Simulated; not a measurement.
# CCl₃F₃Si: one molecule under many settings

How do the results and run time of CCl₃F₃Si respond when the settings are drawn wide?

Computed with an electronic-structure code, Gaussian basis. Level: the settings change from run to run.

## Step 1: The geometry

An earlier PBE0-D4 in a triple-zeta def2 set relaxation fixed the geometry.

SMILES `FC(F)(F)[Si](Cl)(Cl)Cl`, 8 atoms, charge 0, spin multiplicity 1.

Atoms are counted from 1 here; the program's logs count them from 0.

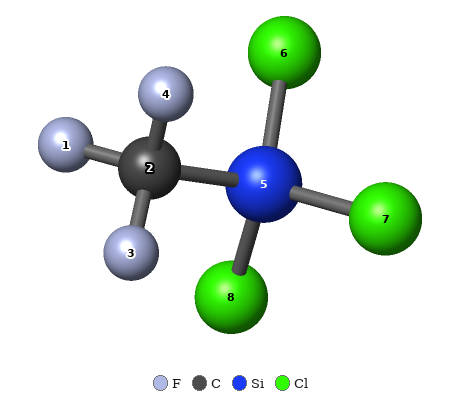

The structure; fluorine light blue, carbon dark grey, silicon blue, chlorine green; atoms are numbered from 1 in the order of the file.

## Step 2: HF/def2-SVPD

Set apart from the defaults: atoms shaken by 0.03 Å, a point charge of -1.00 e beside it.

Input file in.yaml:

```yaml
crystal:
  periodic: [false, false, false]
  atoms:
    - {symbol: F, position_ang: [0.539731, -0.959061, 1.596367]}
    - {symbol: C, position_ang: [0.773391, -0.613137, 0.335508]}
    - {symbol: F, position_ang: [0.735933, -1.784528, -0.430166]}
    - {symbol: F, position_ang: [1.985985, -0.035283, 0.163289]}
    - {symbol: Si, position_ang: [-0.677173, 0.511879, -0.324599]}
    - {symbol: Cl, position_ang: [-0.571016, 2.188849, 0.874013]}
    - {symbol: Cl, position_ang: [-0.354317, 0.957900, -2.182229]}
    - {symbol: Cl, position_ang: [-2.406799, -0.380498, -0.072615]}
basis:
  gaussian: {orbitals: def2-SVPD, point_charges: [{charge: -1.00, position_ang: [6.928, 0.705, -0.981]}]}
hamiltonian: {xc: {name: HF}}
output: {forces: true}
```

Run with:

```sh
$ dft run in.yaml --threads 4 --pin off --events-out ev --progress --plain --max-ram 11315MiB
```

What it wrote:

```text
Functional definition: HF
  name "HF"
  cite "Fock, Z. Phys. 61, 126 (1930) doi:10.1007/BF01340294"
  parent pbe
  exchange = exact_x
  correlation = 0
1830 factors; integrals over basis functions are off by at most 1.0e-3 eV
mean field evaluation 1: about -54499.6210 eV, gradient 4.7e1 eV
mean field evaluation 2: about -54499.6949 eV, gradient 4.7e1 eV
mean field evaluation 4: about -54504.3768 eV, gradient 3.6e0 eV
mean field evaluation 8: about -54504.4352 eV, gradient 2.6e-1 eV
mean field -54504.43563209 eV, -2003.0010650459 hartree, gradient 5.2e-5 eV, S^2 0.000000; 0 other end points of the search recorded, 0 dependent functions left out
the calculation of the forces begins
reference -54504.43563209 eV, -2003.0010650459 hartree; 49, 49 occupied and 145, 145 virtual orbitals, 1830 factors
Total energy: -54504.43563209 eV, -2003.0010650459 hartree
Atom 0 at     0.539731    -0.959061     1.596367 Å, force     1.015155     0.198066    -0.883516 eV/Å
Atom 1 at     0.773391    -0.613137     0.335508 Å, force     0.123200    -0.856794    -1.838659 eV/Å
Atom 2 at     0.735933    -1.784528    -0.430166 Å, force     0.512247     2.042971     1.675237 eV/Å
Atom 3 at     1.985985    -0.035283     0.163289 Å, force    -2.206790    -1.485239     0.859331 eV/Å
Atom 4 at    -0.677173     0.511879    -0.324599 Å, force     2.039579     0.563518     2.533414 eV/Å
Atom 5 at    -0.571016     2.188849     0.874013 Å, force    -0.136436    -0.050727    -0.129489 eV/Å
Atom 6 at    -0.354317     0.957900    -2.182229 Å, force     0.413560     0.592800    -2.503860 eV/Å
Atom 7 at    -2.406799    -0.380498    -0.072615 Å, force    -1.761444    -1.012494     0.295007 eV/Å
Dipole moment:    -0.069064     0.137272    -0.182577 e Å
```

It took 3.5 s on 4 threads of Arm Neoverse V1, shared host; peak memory 0.67 GiB.

Largest force 3.301 eV/Å, dipole 1.15 D.

## Step 3: r2SCANh/def2-TZVPD

Options: D3(BJ) dispersion, high accuracy.

Input file in.yaml:

```yaml
crystal:
  periodic: [false, false, false]
  atoms:
    - {symbol: F, position_ang: [0.597957, -0.947807, 1.600338]}
    - {symbol: C, position_ang: [0.748178, -0.630522, 0.308008]}
    - {symbol: F, position_ang: [0.750674, -1.772634, -0.391341]}
    - {symbol: F, position_ang: [1.955023, -0.067319, 0.167316]}
    - {symbol: Si, position_ang: [-0.652932, 0.555093, -0.290881]}
    - {symbol: Cl, position_ang: [-0.565695, 2.231920, 0.827832]}
    - {symbol: Cl, position_ang: [-0.324929, 0.966616, -2.238681]}
    - {symbol: Cl, position_ang: [-2.416177, -0.392548, -0.038292]}
basis:
  gaussian: {orbitals: def2-TZVPD}
hamiltonian: {xc: {name: r2SCANh}, dispersion: d3bj}
accuracy: high
output: {forces: true}
```

Same command.

What it wrote (excerpt; [...] marks lines left out):

```text
Warning: the engine holds no damping parameters fitted to this dispersion correction and functional, so the run takes those fitted to r2scanh beside the three-body term, which d3bj leaves out (hamiltonian.dispersion, under Limitations)
Functional definition: r2SCANh
  name "r2SCANh"
  cite "Bursch, Neugebauer, Ehlert & Grimme, J. Chem. Phys. 156, 134105 (2022) doi:10.1063/5.0086040"
  cite "Furness, Kaplan, Ning, Perdew & Sun, J. Phys. Chem. Lett. 11, 8208 (2020) doi:10.1021/acs.jpclett.0c02405"
  cite "Furness, Kaplan, Ning, Perdew & Sun, J. Phys. Chem. Lett. 11, 9248 (2020) doi:10.1021/acs.jpclett.0c03077"
  parent r2scan
[...]
5341 factors; integrals over basis functions are off by at most 2.5e-8 eV
[...]
mean field -54635.70547289 eV, -2007.8251427174 hartree, gradient 7.2e-8 eV, S^2 0.000000; 0 other end points of the search recorded, 0 dependent functions left out
[...]
reference -54635.70547492 eV, -2007.8251427922 hartree; 49, 49 occupied and 289, 289 virtual orbitals, 5341 factors
Total energy: -54635.79654042 eV, -2007.8284893874 hartree
Atom 0 at     0.597957    -0.947807     1.600338 Å, force     0.004505    -0.051315     0.146277 eV/Å
Atom 1 at     0.748178    -0.630522     0.308008 Å, force    -0.227036     0.192011    -0.098070 eV/Å
Atom 2 at     0.750674    -1.772634    -0.391341 Å, force     0.021606    -0.138234    -0.064958 eV/Å
Atom 3 at     1.955023    -0.067319     0.167316 Å, force     0.148729     0.041784    -0.005678 eV/Å
Atom 4 at    -0.652932     0.555093    -0.290881 Å, force     0.018111    -0.015374     0.007793 eV/Å
Atom 5 at    -0.565695     2.231920     0.827832 Å, force     0.012204    -0.008129     0.006378 eV/Å
Atom 6 at    -0.324929     0.966616    -2.238681 Å, force     0.012078    -0.009546     0.002655 eV/Å
Atom 7 at    -2.416177    -0.392548    -0.038292 Å, force     0.009802    -0.011197     0.005605 eV/Å
Dipole moment:    -0.179685     0.152043    -0.076677 e Å
```

Run time: 78 s. Hardware: 4 threads of Arm Neoverse V1, shared host; peak memory 4 GiB.

Largest force 0.313 eV/Å, dipole 1.19 D.

## Step 4: PBEsol/def2-SVP

Options: charge +1, multiplicity 2, a grid of angular degree 47, a point charge of 1.00 e beside it, D3(BJ) dispersion, high accuracy.

in.yaml: that of step 3 with these lines changed.

```diff
@@ -12,4 +12,6 @@
 basis:
-  gaussian: {orbitals: def2-TZVPD}
-hamiltonian: {xc: {name: r2SCANh}, dispersion: d3bj}
+  gaussian: {orbitals: def2-SVP, final_grid: {core_spheres: 20, valence_spheres: 16, degree: 47}, point_charges: [{charge: 1.00, position_ang: [4.643, -0.646, -0.180]}]}
+total_charge: 1
+magnetization: {spin_polarized: true, initial_magnetization: 1}
+hamiltonian: {xc: {name: PBEsol}, dispersion: d3bj}
 accuracy: high
```

The command is unchanged.

What it wrote (excerpt; [...] marks lines left out):

```text
Functional definition: PBEsol
  name "PBEsol"
  cite "Perdew et al., Phys. Rev. Lett. 100, 136406 (2008) doi:10.1103/PhysRevLett.100.136406"
  cite "Perdew, Burke & Ernzerhof, Phys. Rev. Lett. 77, 3865 (1996) doi:10.1103/PhysRevLett.77.3865"
  parent pbesol
[...]
2637 factors; integrals over basis functions are off by at most 3.6e-9 eV
[...]
mean field -54476.81279223 eV, -2001.9859444045 hartree, gradient 2.3e-8 eV, S^2 0.751047; 20 other end points of the search recorded, 0 dependent functions left out
[...]
reference -54476.81279449 eV, -2001.9859444875 hartree; 49, 48 occupied and 79, 80 virtual orbitals, 2637 factors
Total energy: -54476.94593535 eV, -2001.9908373239 hartree
Atom 0 at     0.597957    -0.947807     1.600338 Å, force    -0.267230     0.527061    -0.458553 eV/Å
Atom 1 at     0.748178    -0.630522     0.308008 Å, force     0.596276    -2.104898     1.135305 eV/Å
Atom 2 at     0.750674    -1.772634    -0.391341 Å, force    -0.289162     0.529719    -0.160816 eV/Å
Atom 3 at     1.955023    -0.067319     0.167316 Å, force     0.517180     0.566351    -0.283937 eV/Å
Atom 4 at    -0.652932     0.555093    -0.290881 Å, force    -0.528947     0.335895    -0.149581 eV/Å
Atom 5 at    -0.565695     2.231920     0.827832 Å, force     0.004448     0.341271     0.270020 eV/Å
Atom 6 at    -0.324929     0.966616    -2.238681 Å, force     0.062359     0.080318    -0.420065 eV/Å
Atom 7 at    -2.416177    -0.392548    -0.038292 Å, force    -0.375264    -0.222590     0.050607 eV/Å
Dipole moment:    -0.826372     0.437099    -0.181728 e Å
```

It took 23 s on 4 threads of Arm Neoverse V1, shared host; peak memory 0.49 GiB.

Largest force 2.465 eV/Å, ⟨S²⟩ 0.751.

## Step 5: wB97/STO-3G

This run has multiplicity 3.

in.yaml: that of step 4 with these lines changed.

```diff
@@ -12,7 +12,5 @@
 basis:
-  gaussian: {orbitals: def2-SVP, final_grid: {core_spheres: 20, valence_spheres: 16, degree: 47}, point_charges: [{charge: 1.00, position_ang: [4.643, -0.646, -0.180]}]}
-total_charge: 1
-magnetization: {spin_polarized: true, initial_magnetization: 1}
-hamiltonian: {xc: {name: PBEsol}, dispersion: d3bj}
-accuracy: high
+  gaussian: {orbitals: STO-3G}
+magnetization: {spin_polarized: true, initial_magnetization: 2}
+hamiltonian: {xc: {name: wB97}}
 output: {forces: true}
```

Launched as before.

What it wrote (excerpt; [...] marks lines left out):

```text
Functional definition: wB97
  name "wB97"
  cite "Chai & Head-Gordon, J. Chem. Phys. 128, 084106 (2008) doi:10.1063/1.2834918"
  cite "Becke, J. Chem. Phys. 107, 8554 (1997) doi:10.1063/1.475007"
[...]
  # The coefficients of nought are those of the uniform gas.
[...]
      + integral(e_c_pw_opposite_spin*poly(b97_u_opposite, 1, cos1, cos2, cos3, cos4))
692 factors; integrals over basis functions are off by at most 3.2e-5 eV
277 factors; integrals over basis functions are off by at most 1.1e-6 eV
[...]
mean field -53997.81335878 eV, -1984.3830399029 hartree, gradient 4.2e-5 eV, S^2 2.005645; 4 other end points of the search recorded, 0 dependent functions left out
[...]
reference -53997.81335446 eV, -1984.3830397441 hartree; 50, 48 occupied and 6, 8 virtual orbitals, 692 factors
Total energy: -53997.81335446 eV, -1984.3830397441 hartree
Atom 0 at     0.597957    -0.947807     1.600338 Å, force    -1.082238    -0.249167     3.092763 eV/Å
Atom 1 at     0.748178    -0.630522     0.308008 Å, force     4.229578    -3.579321     1.805703 eV/Å
Atom 2 at     0.750674    -1.772634    -0.391341 Å, force    -0.681333    -2.408416    -2.125596 eV/Å
Atom 3 at     1.955023    -0.067319     0.167316 Å, force     2.472858     2.057581    -0.662215 eV/Å
Atom 4 at    -0.652932     0.555093    -0.290881 Å, force    -2.734078     2.313942    -1.168309 eV/Å
Atom 5 at    -0.565695     2.231920     0.827832 Å, force     0.728445     4.157682     3.259937 eV/Å
Atom 6 at    -0.324929     0.966616    -2.238681 Å, force     1.384239     0.706617    -5.100425 eV/Å
Atom 7 at    -2.416177    -0.392548    -0.038292 Å, force    -4.317470    -2.998918     0.898142 eV/Å
Dipole moment:     0.851172    -0.720276     0.363873 e Å
```

It took 4.8 s on 4 threads of Arm Neoverse V1, shared host; peak memory 0.3 GiB.

Largest force 5.828 eV/Å, dipole 5.63 D, ⟨S²⟩ 2.006.

## Step 6: wB97X/STO-3G

This run has the search for lower states set to off.

in.yaml: that of step 5 with these lines changed.

```diff
@@ -13,4 +13,4 @@
   gaussian: {orbitals: STO-3G}
-magnetization: {spin_polarized: true, initial_magnetization: 2}
-hamiltonian: {xc: {name: wB97}}
+hamiltonian: {xc: {name: wB97X}}
+scf: {lower_state_search: off}
 output: {forces: true}
```

Same command.

What it wrote (excerpt; [...] marks lines left out):

```text
Functional definition: wB97X
  name "wB97X"
  cite "Chai & Head-Gordon, J. Chem. Phys. 128, 084106 (2008) doi:10.1063/1.2834918"
  cite "Becke, J. Chem. Phys. 107, 8554 (1997) doi:10.1063/1.475007"
[...]
  # The coefficients of nought are those of the uniform gas.
[...]
      + exact_x_lr(omega)
[...]
      + integral(e_c_pw_opposite_spin*poly(b97_u_opposite, 1, cos1, cos2, cos3, cos4))
[...]
692 factors; integrals over basis functions are off by at most 3.2e-5 eV
195 factors; integrals over basis functions are off by at most 4.2e-7 eV
[...]
mean field -54004.82330750 eV, -1984.6406507667 hartree, gradient 1.4e-6 eV, S^2 0.000000; 0 other end points of the search recorded, 0 dependent functions left out
[...]
reference -54004.82329385 eV, -1984.6406502652 hartree; 49, 49 occupied and 7, 7 virtual orbitals, 692 factors
Total energy: -54004.82329385 eV, -1984.6406502652 hartree
Atom 0 at     0.597957    -0.947807     1.600338 Å, force    -0.673498    -0.675615     3.514460 eV/Å
Atom 1 at     0.748178    -0.630522     0.308008 Å, force    -1.197231     1.012836    -0.513553 eV/Å
Atom 2 at     0.750674    -1.772634    -0.391341 Å, force    -0.244796    -2.985867    -2.066410 eV/Å
Atom 3 at     1.955023    -0.067319     0.167316 Å, force     3.129026     1.790958    -0.501729 eV/Å
Atom 4 at    -0.652932     0.555093    -0.290881 Å, force     0.495910    -0.419157     0.213045 eV/Å
Atom 5 at    -0.565695     2.231920     0.827832 Å, force    -0.056386     1.504885     0.875977 eV/Å
Atom 6 at    -0.324929     0.966616    -2.238681 Å, force     0.143855     0.451761    -1.676761 eV/Å
Atom 7 at    -2.416177    -0.392548    -0.038292 Å, force    -1.596878    -0.679801     0.154970 eV/Å
Dipole moment:     0.196937    -0.166657     0.084324 e Å
Checks for a lower state left out: stability, starts, cluster_reference, orbital_swaps, neighbouring_geometries, increment
```

Run time: 1.7 s. Hardware: 4 threads of Arm Neoverse V1, shared host.

Largest force 3.642 eV/Å, dipole 1.30 D.

(Part 1 of 2 ends here.)
